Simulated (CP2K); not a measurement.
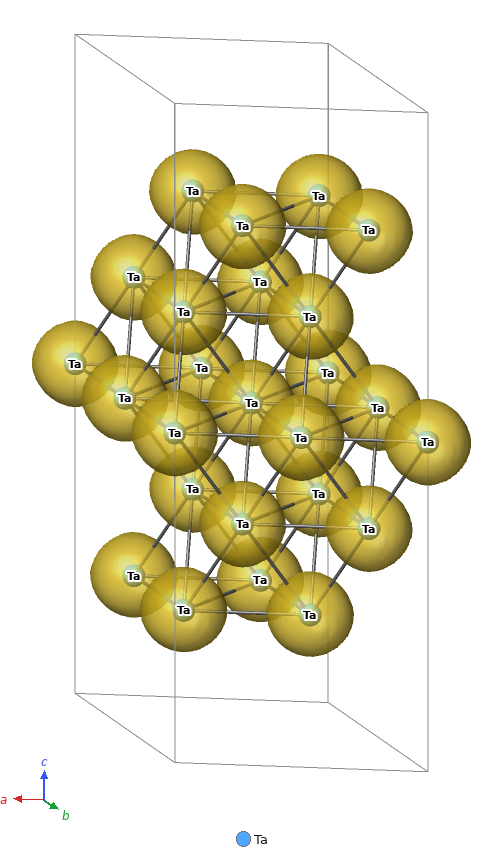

Figure. Ta (slab). Isosurface of the valence charge density (pseudo) at 0.6 e/Å³ (yellow), seen at an oblique angle. Sticks mark near contacts.

All numbers below come from Kohn-Sham DFT of a periodic cell, PBE, GTH-PBE with UZH-DZVP basis (CP2K 2026.2).

In a pseudopotential calculation such maps are meaningful between the atoms, not at the nuclei.

The calculation's input:

```
&GLOBAL
  PROJECT ta_workfunction
  RUN_TYPE ENERGY_FORCE
  PRINT_LEVEL LOW
&END GLOBAL
&FORCE_EVAL
  METHOD QS
  &DFT
    BASIS_SET_FILE_NAME BASIS_MOLOPT_UZH
    POTENTIAL_FILE_NAME POTENTIAL_UZH
    &MGRID
      CUTOFF 450
      REL_CUTOFF 60
      NGRIDS 5
    &END MGRID
    &QS
      METHOD GPW
      EPS_DEFAULT 1.0E-9
    &END QS
    &KPOINTS
      SCHEME MONKHORST-PACK 8 8 1
      GAMMA_CENTERED T
      SYMMETRY T
      SYMMETRY_BACKEND SPGLIB
    &END KPOINTS
    &SCF
      SCF_GUESS ATOMIC
      EPS_SCF 1.0E-6
      MAX_SCF 100
      ADDED_MOS 31
      CHOLESKY OFF
      EPS_EIGVAL 1.0E-7
      &DIAGONALIZATION ON
        ALGORITHM STANDARD
      &END DIAGONALIZATION
      &MIXING ON
        METHOD BROYDEN_MIXING
        ALPHA 0.2
        BETA 1.5
        NBUFFER 8
      &END MIXING
      &SMEAR ON
        METHOD FERMI_DIRAC
        ELECTRONIC_TEMPERATURE 580.23
      &END SMEAR
    &END SCF
    &XC
      &XC_FUNCTIONAL
        &GGA_X_PBE
        &END GGA_X_PBE
        &GGA_C_PBE
        &END GGA_C_PBE
      &END XC_FUNCTIONAL
    &END XC
    &PRINT
      &KPOINTS ON
      &END KPOINTS
      &MULLIKEN ON
      &END MULLIKEN
      &MO ON
        ENERGIES T
        OCCUPATION_NUMBERS T
        &EACH
          QS_SCF 0
        &END EACH
        ADD_LAST NUMERIC
      &END MO
      &E_DENSITY_CUBE ON
        STRIDE 1
      &END E_DENSITY_CUBE
      &V_HARTREE_CUBE ON
        STRIDE 1
      &END V_HARTREE_CUBE
      &ELF_CUBE ON
        STRIDE 1
      &END ELF_CUBE
    &END PRINT
  &END DFT
  &SUBSYS
    &CELL
      A 2.9839906166 0.0000000000 0.0000000000
      B -1.4919953083 2.5842116786 0.0000000000
      C 0.0000000000 0.0000000000 24.7456725439
      PERIODIC XYZ
    &END CELL
    &COORD
      SCALED
      Ta  0.6666666667 0.3333333333 0.3030832961
      Ta  0.3333333333 0.6666666667 0.4015416481
      Ta  0.0000000000 0.0000000000 0.5000000000
      Ta  0.6666666667 0.3333333333 0.5984583519
      Ta  0.3333333333 0.6666666667 0.6969167039
    &END COORD
    &KIND Ta
      BASIS_SET DZVP-MOLOPT-PBE-GTH-q13
      POTENTIAL GTH-PBE-q13
    &END KIND
    &PRINT
      &ATOMIC_COORDINATES ON
      &END ATOMIC_COORDINATES
      &CELL ON
      &END CELL
      &SYMMETRY ON
      &END SYMMETRY
    &END PRINT
  &END SUBSYS
  &PRINT
    &FORCES ON
    &END FORCES
  &END PRINT
&END FORCE_EVAL
```

Command:

```sh
OMP_NUM_THREADS=1 mpirun -n 4 cp2k.psmp -i ta_workfunction.inp -o ta_workfunction.out
```

Q: What does this surface tell about the bonding?

A: At this value the density breaks into separate islands; it holds about 65 % of the electrons treated as valence. It bridges none of the near contacts. It is pinched off along the sampled Ta–Ta (2.98 Å) contacts. On the grid the lowest density along these lines, outside the cores, is 0.27 e/Å³ (Ta–Ta, 2.98 Å).

Time and hardware: the CP2K run behind this needed 62 s of wall time on 4 MPI ranks of Arm Neoverse V1. The host was shared, so the time is rough.
